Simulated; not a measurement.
Ru₄F: single-point calculation

The run: single-point calculation of Ru₄F (slab, 5 atoms in the cell). Method and program: DFT PBE, scalar-relativistic, plane waves, PAW, PAW set soft_1, spin-polarised.

The structure derives from an entry of the Crystallography Open Database. Figures and captions count atoms from 1; the log counts them from 0 in places.

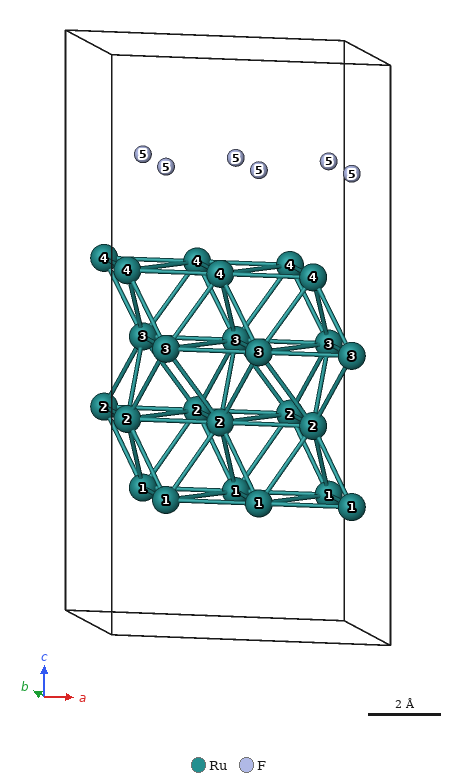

**Figure 1.** The structure (ball-and-stick view of the 3 × 2 repeat of the cell, with the vacuum cut short, seen slightly off an axis; atoms are numbered from 1 in the order of the input). An atom can appear more than once, as a periodic image.

**The input**
```yaml
crystal:
  lattice:
    - [2.7197977463, 0.0, 0.0]
    - [-1.3598988731, 2.3554139414, 0.0]
    - [0.0, 0.0, 23.3663388859]
  atoms:
    - { symbol: Ru, position: [0.6666666667, 0.3333333333, 0.1711864242] }
    - { symbol: Ru, position: [0.3333333333, 0.6666666667, 0.2631276517] }
    - { symbol: Ru, position: [0.6666666667, 0.3333333333, 0.3547465179] }
    - { symbol: Ru, position: [0.3333333333, 0.6666666667, 0.4436441214] }
    - { symbol: F, position: [0.6666666667, 0.3333333333, 0.5758856341], spin: 1.0 }
basis:
  ecutwfc: 420
kpoints:
  mp_grid: { grid: [12, 12, 1] }
hamiltonian:
  xc: pbe
  pseudopotentials: { kind: paw, paw: { folder: soft_1 } }
scf:
  occupations: { method: gaussian, width: 0.1 }
output:
  forces: true
  eigenvalues: true
  populations: true
magnetization:
  spin_polarized: true
efield:
  axis: 3
  dipole_correction: true
  ramp_width: 0.04
```

Hardware: 1 thread of Arm Neoverse V2, 24 GiB of memory available, shared host.

Run as:
```bash
dft run input.yaml --threads 1 --pin off --max-ram 3072MiB --backend cpu --events-out ev --progress --plain --runs-dir out
```

**Output**
```
Engine: dft, aarch64-unknown-linux-gnu
Pseudopotentials: kind: paw
Pseudopotential: Ru, paw, valence charge 16, recommended cutoff 420 eV (normal), [file]
Pseudopotential: F, paw, valence charge 7, recommended cutoff 420 eV (normal), [file]
Functional definition: PBE
  parameter kappa = 0.804
  parameter beta = 0.06672455060314922
  exchange = pbe_x(kappa = kappa, mu = beta*pi^2/3)
  correlation = pbe_c(beta = beta)
Crystal: 5 atoms, lattice volume = 149.691 Å³
Basis set: ecut = 420 eV, 2941 PW (Γ), exchange–correlation on 40×40×320 points (8 copies of the dense FFT grid, shifted against one another)
Bands: 44, of which v1, the nominal top of the filled ones, is band 36 counted from 1 (35 counted from 0)
Symmetry: 6 space group operations
k-points: 19 of 144 (time reversal used)
Non-local potential: Ru, projectors of the file, l = 0: 3, l = 1: 2, l = 2: 2, l = 3: 1
Non-local potential: F, projectors of the file, l = 0: 2, l = 1: 2, l = 2: 1
PAW form: soft (Blöchl's): semilocal exchange-correlation on the pseudo side does not see the compensation charge
PAW one-centre angular grid: Ru, 590 points (default); XC on 64 Gauss nodes
PAW one-centre angular grid: F, 110 points (default); XC on 64 Gauss nodes
Starting moments: Σ|m| = 1 μB on 1 of 5 sites
Initial wavefunctions: pseudopotential atomic-orbital guess
Functional: x = pbe(κ = 0.804, μ = 0.2195149727645171), c = pbe(β = 0.06672455060314922)
SCF iter   1: F=—  HF=-24320.937130 eV  |F-HF|=—  |Δ(HF+E_count)|=         —  Δρ=6.80e-2 (↑4.03e-2 ↓6.80e-2)  dr2=3.30e1  dr2_m=1.10e0  M=0.021 μB ∫|m|=0.121 μB  β_m=0.31  ethr=3.10e-3  p=-0.000 e·Å  D=-1.50e-6 V/Å  ΔV_dip=0.00 eV  dr2_dipole=1.51e1  V_vac-E_F(+/−)=6.02/6.02 eV  ⟨swp⟩=8.7  Hψ=7331  notcnv=0
Mixer restart at iter 1: flushing history
efield: sawtooth ramp at fractional position 0.8535 (placed from the atoms, in the widest stretch of the axis that holds none; the zero of the levels goes with the place), width 0.0400; the density the first Hamiltonian is built on has a dipole p = -0.000 e·Å; the dipole correction subtracts the counter field D = -1.50e-6 V/Å, which shifts the + side's vacuum level by +0.00 eV against the − side's; the planar-averaged density in the ramp window peaks in size at 3.7e-6 e/Å³
preconditioner: auto → LDOS  [metal: Δε(μ)=0.053 eV  Ē_g=6.253 eV  σ=0.100 eV  W_gap=0.29  n_scr=16 (ndim 8)  ℏωp=19.0 eV  f_vac=0.477  D(μ)=5.03/eV (n_scr^D=18)]
spin=Collinear: LDOS preconditioning applied to the charge; magnetization (m = ρ↑ − ρ↓) channel mixes plain (no charge-response kernel on spin).
SCF iter   2: F=—  HF=-24318.660313 eV  |F-HF|=—  |Δ(HF+E_count)|=    2.28e0  Δρ=3.05e-2 (↑1.99e-2 ↓3.05e-2)  dr2=9.73e0  dr2_m=1.55e-1  M=0.327 μB ∫|m|=0.366 μB  β_m=0.42  ethr=3.10e-3  p=-0.072 e·Å  D=-8.75e-2 V/Å  ΔV_dip=2.04 eV  dr2_dipole=4.80e0  V_vac-E_F(+/−)=7.77/5.72 eV  ⟨swp⟩=2.4  Hψ=3508  notcnv=0  defer=64
density mixer auto → msr1: a metal under ldos (density of states about μ 2.26 of a free-electron gas's, 16 screened modes)
SCF iter   3: F=—  HF=-24318.148705 eV  |F-HF|=—  |Δ(HF+E_count)|=   5.12e-1  Δρ=1.44e-2 (↑7.78e-3 ↓1.44e-2)  dr2=1.79e-1  dr2_m=1.23e-1  M=0.731 μB ∫|m|=0.763 μB  β_m=0.54  ethr=3.10e-3  p=-0.161 e·Å  D=-1.95e-1 V/Å  ΔV_dip=4.56 eV  dr2_dipole=8.06e-2  V_vac-E_F(+/−)=9.96/5.40 eV  ⟨swp⟩=2.2  Hψ=2952  notcnv=0  defer=63
SCF iter   4: F=—  HF=-24318.152620 eV  |F-HF|=—  |Δ(HF+E_count)|=   3.92e-3  Δρ=7.22e-3 (↑4.65e-3 ↓7.22e-3)  dr2=3.25e-2  dr2_m=3.92e-2  M=0.781 μB ∫|m|=0.818 μB  β_m=0.66  ethr=2.52e-4  p=-0.186 e·Å  D=-2.25e-1 V/Å  ΔV_dip=5.25 eV  dr2_dipole=4.38e-4  V_vac-E_F(+/−)=10.37/5.12 eV  ⟨swp⟩=2.6  Hψ=3056  notcnv=0  defer=58
SCF iter   5: F=—  HF=-24318.163539 eV  |F-HF|=—  |Δ(HF+E_count)|=   1.09e-2  Δρ=1.67e-3 (↑1.57e-3 ↓1.67e-3)  dr2=1.47e-2  dr2_m=1.97e-3  M=0.800 μB ∫|m|=0.843 μB  β_m=0.62  ethr=4.58e-5  p=-0.190 e·Å  D=-2.30e-1 V/Å  ΔV_dip=5.38 eV  dr2_dipole=2.89e-3  V_vac-E_F(+/−)=10.42/5.04 eV  ⟨swp⟩=2.9  Hψ=3149  notcnv=0  defer=57
SCF iter   6: F=—  HF=-24318.161554 eV  |F-HF|=—  |Δ(HF+E_count)|=   1.99e-3  Δρ=4.10e-4 (↑4.03e-4 ↓4.10e-4)  dr2=1.34e-3  dr2_m=1.27e-4  M=0.797 μB ∫|m|=0.840 μB  β_m=0.59  ethr=2.07e-5  p=-0.189 e·Å  D=-2.28e-1 V/Å  ΔV_dip=5.34 eV  dr2_dipole=3.77e-4  V_vac-E_F(+/−)=10.35/5.01 eV  ⟨swp⟩=2.5  Hψ=2747  notcnv=0  defer=57
SCF iter   7: F=—  HF=-24318.161534 eV  |F-HF|=—  |Δ(HF+E_count)|=   1.95e-5  Δρ=1.60e-4 (↑1.42e-4 ↓1.60e-4)  dr2=5.34e-5  dr2_m=1.46e-5  M=0.795 μB ∫|m|=0.839 μB  β_m=0.66  ethr=1.88e-6  p=-0.189 e·Å  D=-2.28e-1 V/Å  ΔV_dip=5.33 eV  dr2_dipole=6.00e-7  V_vac-E_F(+/−)=10.33/5.01 eV  ⟨swp⟩=2.8  Hψ=2897  notcnv=0  defer=57
SCF iter   8: F=—  HF=-24318.161587 eV  |F-HF|=—  |Δ(HF+E_count)|=   5.32e-5  Δρ=5.60e-5 (↑5.60e-5 ↓5.37e-5)  dr2=6.40e-6  dr2_m=3.01e-6  M=0.797 μB ∫|m|=0.840 μB  β_m=0.76  ethr=7.52e-8  p=-0.189 e·Å  D=-2.29e-1 V/Å  ΔV_dip=5.34 eV  dr2_dipole=3.56e-6  V_vac-E_F(+/−)=10.34/5.00 eV  ⟨swp⟩=3.0  Hψ=3280  notcnv=0  defer=57
SCF iter   9: F=—  HF=-24318.161592 eV  |F-HF|=—  |Δ(HF+E_count)|=   4.81e-6  Δρ=2.30e-5 (↑2.30e-5 ↓2.23e-5)  dr2=8.24e-7  dr2_m=6.05e-7  M=0.799 μB ∫|m|=0.842 μB  β_m=0.88  ethr=9.01e-9  p=-0.189 e·Å  D=-2.29e-1 V/Å  ΔV_dip=5.35 eV  dr2_dipole=2.54e-7  V_vac-E_F(+/−)=10.35/5.00 eV  ⟨swp⟩=3.0  Hψ=2988  notcnv=0  defer=57
SCF iter  10: F=—  HF=-24318.161594 eV  |F-HF|=—  |Δ(HF+E_count)|=   1.34e-6  Δρ=1.49e-5 (↑1.49e-5 ↓1.46e-5)  dr2=3.06e-7  dr2_m=2.61e-7  M=0.800 μB ∫|m|=0.843 μB  β_m=0.94  ethr=1.16e-9  p=-0.189 e·Å  D=-2.29e-1 V/Å  ΔV_dip=5.35 eV  dr2_dipole=5.80e-8  V_vac-E_F(+/−)=10.35/5.00 eV  ⟨swp⟩=2.9  Hψ=3183  notcnv=0  defer=57
SCF iter  11: F=—  HF=-24318.161594 eV  |F-HF|=—  |Δ(HF+E_count)|=   2.41e-7  Δρ=8.24e-6 (↑7.57e-6 ↓8.24e-6)  dr2=1.44e-7  dr2_m=6.60e-8  M=0.801 μB ∫|m|=0.844 μB  β_m=0.97  ethr=4.31e-10  p=-0.189 e·Å  D=-2.29e-1 V/Å  ΔV_dip=5.35 eV  dr2_dipole=2.13e-8  V_vac-E_F(+/−)=10.35/5.00 eV  ⟨swp⟩=2.9  Hψ=3458  notcnv=0  defer=57
SCF iter  12: F=—  HF=-24318.161594 eV  |F-HF|=—  |Δ(HF+E_count)|=   1.01e-7  Δρ=3.60e-6 (↑2.90e-6 ↓3.60e-6)  dr2=8.11e-8  dr2_m=6.55e-9  M=0.802 μB ∫|m|=0.845 μB  β_m=0.85  ethr=2.02e-10  p=-0.189 e·Å  D=-2.29e-1 V/Å  ΔV_dip=5.35 eV  dr2_dipole=8.68e-11  V_vac-E_F(+/−)=10.35/5.00 eV  ⟨swp⟩=3.4  Hψ=3805  notcnv=0  defer=57
SCF iter  13: F=—  HF=-24318.161594 eV  |F-HF|=—  |Δ(HF+E_count)|=   3.27e-8  Δρ=4.58e-6 (↑2.03e-6 ↓4.58e-6)  dr2=1.64e-7  dr2_m=1.15e-8  M=0.802 μB ∫|m|=0.845 μB  β_m=0.82  ethr=1.14e-10  p=-0.189 e·Å  D=-2.29e-1 V/Å  ΔV_dip=5.35 eV  dr2_dipole=8.77e-8  V_vac-E_F(+/−)=10.35/5.00 eV  ⟨swp⟩=2.5  Hψ=2964  notcnv=0  defer=57
SCF iter  14: F=-24318.161594 eV  HF=-24318.161594 eV  |F-HF|=5.34e-8  |Δ(HF+E_count)|=   1.29e-8  Δρ=2.05e-6 (↑8.72e-7 ↓2.05e-6)  dr2=3.59e-8  dr2_m=2.44e-9  M=0.802 μB ∫|m|=0.845 μB  ethr=1.14e-10  p=-0.189 e·Å  D=-2.29e-1 V/Å  ΔV_dip=5.35 eV  dr2_dipole=1.94e-8  V_vac-E_F(+/−)=10.35/5.00 eV  ⟨swp⟩=10.8  Hψ=7592  notcnv=0
SCF 1 converged in 14 iterations: F = -24318.161594 eV  dr2 = 3.59e-8
  greatest PAW one-centre occupation: 1.000 electrons in one spin orbital (limit 2), on the Ru atom at site 2 (counted from 0), in its partial waves of l = 0
```

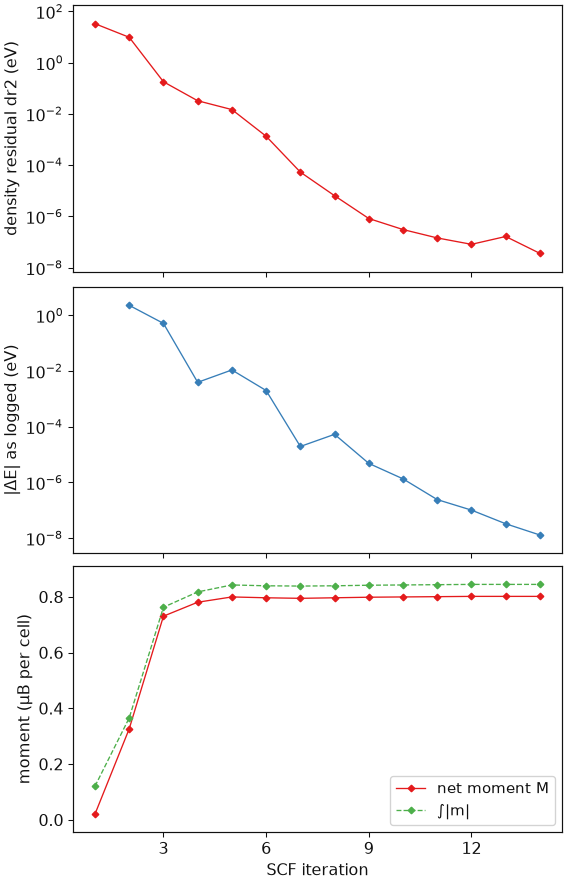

**Figure 2.** Convergence of the self-consistent field: density residual dr2, size of the energy change and magnetic moment against the SCF iteration. The residual comes down, with one marked jump up, by a factor of about 2, at step 13. The net moment goes from 0.0 to 0.8 μB per cell.

```
SCF converged after 14 iterations
Magnetization: 0.8020 μB (35.9010 up, 35.0990 down)
Absolute magnetization: 0.8459 μB (∫|ρ↑−ρ↓|, with the PAW one-centre terms)
Spin contamination: 0.0913 ħ² per cell (⟨S²⟩ above its minimum at these occupations)
Per-site moments (μB) at R_I (Å): [(0.009413831529904867, 1.097675433298569), (0.008826036677595992, 1.0951685004940714), (-0.0001173385375884158, 1.0741308584934248), (0.02446068370999359, 1.0741308584934248), (0.7692838292664658, 1.1219165703364935)]
Free energy (F): -24318.161594 eV
Harris-Foulkes:  -24318.161594 eV  (|F-HF|=5.34e-8)
Internal energy: -24318.127590 eV  (E = F + TS)
E sigma→0 (E₀):  -24318.144592 eV
Entropy (-TS):   -0.034004 eV (-6.801 meV/atom)
Fermi energy:    4.130636 eV
Dipole field:    D = -0.228726 V/Å  (p = -0.189212 e·Å, saw-weighted, corrected)
Work function:   Φ+ = 10.3461 eV   Φ− = 5.0017 eV
Levels:          The Fermi level and band energies are counted from a zero that moves with the ramp; work functions are not
--- Per-component energies (eV) ---
  E_band       = -1460.743310
  E_kinetic    = 2023.481712
  E_local      = -95864.005053  (includes V_loc(G=0)·N_el)
  E_nonlocal   = 1741.248159
  E_hartree    = 46409.228372
  E_xc         = -750.258438
  E_vxc        = -949.412588  (∫ρ·V_xc dr)
  E_paw        = -14209.890947  (= ΣΔE_a)
  E_vpaw       = -1215.718788  (= ΣTr[D̂ρ^β])
  E_aug_tail   = 0.003221  (compensation charges beyond the density's cutoff)
  E_efield     = 0.021639  (sawtooth field / dipole correction)
  E_vefield    = -14.742712  (∫n·V_field dr)
  E_ewald      = 36332.043745
  E_smearing   = -0.034004  (= −TS)
  E_closure    = 0.000000  (closes the sum)
  Σ components = -24318.161594   (vs F -24318.161594, Δ=0.00e0)
--- Forces (eV/Å), atoms counted from 1 ---
  atom   1  Ru     0.00000000     0.00000000     0.62862951
  atom   2  Ru    -0.00000000     0.00000000    -0.71183600
  atom   3  Ru     0.00000000    -0.00000000     0.41717585
  atom   4  Ru     0.00000000    -0.00000000     0.35586390
  atom   5  F     -0.00000000     0.00000000    -0.68979159
  max |Σ_I F_I| component: 4.17e-5 eV/Å
--- Band table (eV; the first three rows and the last of 38) ---
  k-point 0 ↑: bands = ["-69.1576", "-69.0153", "-68.6596", "-68.5149", "-39.4956", "-39.0326", "-38.7273", "-38.7273", "-38.5967", "-38.5967", "-38.5443", "-38.3723", "-38.2235", "-38.2235", "-38.0965", "-38.0965", "-16.8803", "-3.3504", "-2.1485", "-1.7345", "-1.3746", "1.2581", "1.2581", "1.4491", "1.4491", "1.5543", "1.6193", "1.9117", "2.0377", "2.0377", "2.2156", "2.2156", "2.7835", "2.8983", "2.8983", "3.2535", "3.2535", "4.2617", "4.2617", "4.6636", "5.0660", "5.0660", "5.2538", "5.2538"]
  k-point 1 ↑: bands = ["-69.1496", "-69.0094", "-68.6536", "-68.5086", "-39.4788", "-39.0381", "-38.7667", "-38.7409", "-38.6637", "-38.6069", "-38.5239", "-38.3757", "-38.2666", "-38.2342", "-38.1418", "-38.1074", "-16.8513", "-3.1072", "-1.9220", "-1.5293", "-1.1386", "1.0042", "1.1971", "1.3786", "1.4352", "1.5771", "1.5973", "1.9277", "2.0009", "2.1469", "2.1908", "2.3732", "2.6785", "2.7574", "2.8729", "3.1309", "3.2118", "3.8847", "4.2067", "4.2650", "4.8523", "5.0612", "5.3187", "6.0267"]
  k-point 2 ↑: bands = ["-69.1273", "-68.9933", "-68.6370", "-68.4913", "-39.4329", "-39.0782", "-38.8586", "-38.7897", "-38.7776", "-38.6350", "-38.5218", "-38.3995", "-38.3646", "-38.2631", "-38.2602", "-38.1370", "-16.7713", "-2.4641", "-1.3786", "-1.0733", "-0.5562", "0.4988", "0.7393", "0.9321", "1.4193", "1.6114", "1.8859", "1.9182", "2.0330", "2.2551", "2.3430", "2.3987", "2.5278", "2.8005", "2.8187", "2.8327", "3.3503", "3.3660", "4.1216", "4.1515", "5.0404", "5.2828", "5.4552", "7.1585"]
  k-point 18 ↓: bands = ["-69.0169", "-68.9119", "-68.5378", "-68.4013", "-39.3303", "-39.2866", "-39.2655", "-39.0584", "-38.9944", "-38.9313", "-38.6748", "-38.5980", "-38.5634", "-38.5380", "-38.4954", "-38.3685", "-14.9678", "-1.1359", "-0.4405", "-0.3492", "-0.1206", "0.1879", "0.3028", "0.3892", "1.4553", "1.4907", "1.9680", "2.0278", "2.1438", "2.1491", "2.9574", "3.1425", "3.1734", "3.5280", "3.5595", "4.7474", "4.8159", "4.8579", "5.2183", "5.2386", "11.5314", "11.5589", "11.6096", "12.4331"]
--- Löwdin populations: 5 sites ---
  site symbol       q [e]    m [muB]
     0     Ru     15.9257     0.0111
     1     Ru     15.8654     0.0087
     2     Ru     15.8495    -0.0013
     3     Ru     15.7712     0.0199
     4      F      7.1578     0.7669
  spilling = 0.006061 (of n_electrons = 71.000000)
```

**File populations.tsv**
```
# site	symbol	l	j	q_up	q_dn
# orbitals = lowdin
# n_electrons = 71.000000
# spilling = 0.006061
0	Ru	0_4S	-	0.993254	0.993252
0	Ru	0_5S	-	0.388739	0.387187
0	Ru	1_4P	-	2.994231	2.994194
0	Ru	2_4D	-	3.592208	3.582673
1	Ru	0_4S	-	0.990774	0.990777
1	Ru	0_5S	-	0.378773	0.379156
1	Ru	1_4P	-	2.995526	2.995484
1	Ru	2_4D	-	3.571957	3.562954
2	Ru	0_4S	-	0.990371	0.990381
2	Ru	0_5S	-	0.377953	0.378616
2	Ru	1_4P	-	2.995379	2.995376
2	Ru	2_4D	-	3.560425	3.561020
3	Ru	0_4S	-	0.993026	0.993031
3	Ru	0_5S	-	0.343149	0.347301
3	Ru	1_4P	-	2.993157	2.993191
3	Ru	2_4D	-	3.566225	3.542117
4	F	0_2S	-	0.998945	0.998730
4	F	1_2P	-	2.963397	2.196725
```

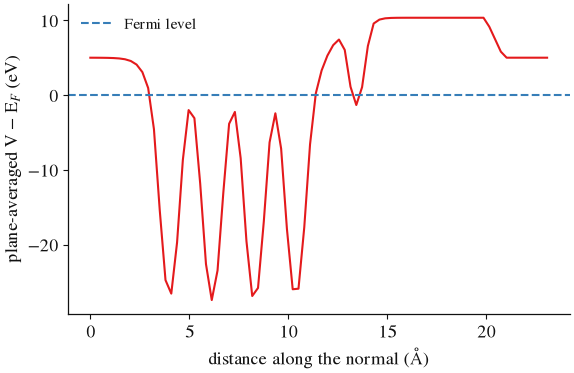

**Figure 3.** Plane average of the electrostatic potential energy of an electron across the cell, from the Fermi level. The vacuum level lies 10.35 eV above the Fermi level on the upper side and 5.00 eV on the lower.

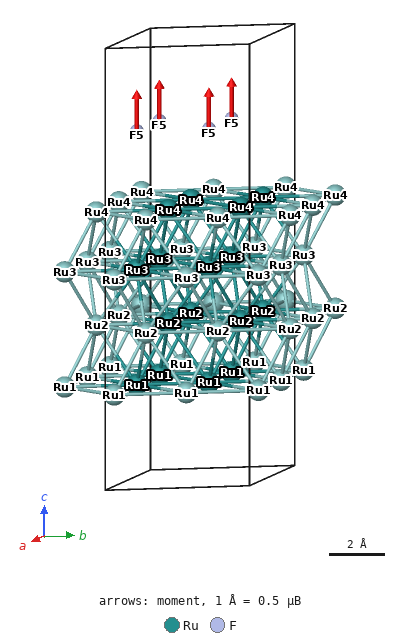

**Figure 4.** Magnetic moments of the sites as red arrows (ball-and-stick view of the 2 × 2 repeat of the cell, with the vacuum cut short, seen slightly off an axis; neighbours outside the cell are drawn fainter; atoms are numbered from 1 in the order of the input); small moments hardly show. The run is collinear, so the axis drawn is arbitrary. Site moments: F5 (0.77 μB). They are counted near the atoms and needn't add up to the moment of the cell.

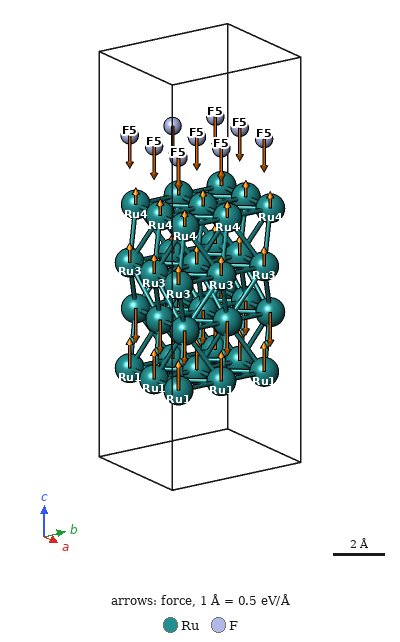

**Figure 5.** Forces on the atoms as orange arrows (ball-and-stick view of the 3 × 3 repeat of the cell, with the vacuum cut short, seen slightly off an axis; atoms are numbered from 1 in the order of the input). The largest act on Ru2 (0.71 eV/Å); F5 (0.69 eV/Å); Ru1 (0.63 eV/Å); Ru3 (0.42 eV/Å), among others. The geometry is not a stationary point of this energy.

**Results in brief**

- outcome: converged
- electrons treated: 71
- free energy: −24318.1616 eV
- work function, top face: 10.35 eV
- work function, bottom face: 5.00 eV
- Fermi energy: 4.131 eV
- gap on the k-point mesh: none (metallic)
- net moment of the cell: 0.80 μB
- integrated absolute moment: 0.85 μB
- work function (upper face): 10.35 eV
- largest force (length of the vector): 0.712 eV/Å
- wall time: 41 s
- peak memory: 0.46 GiB
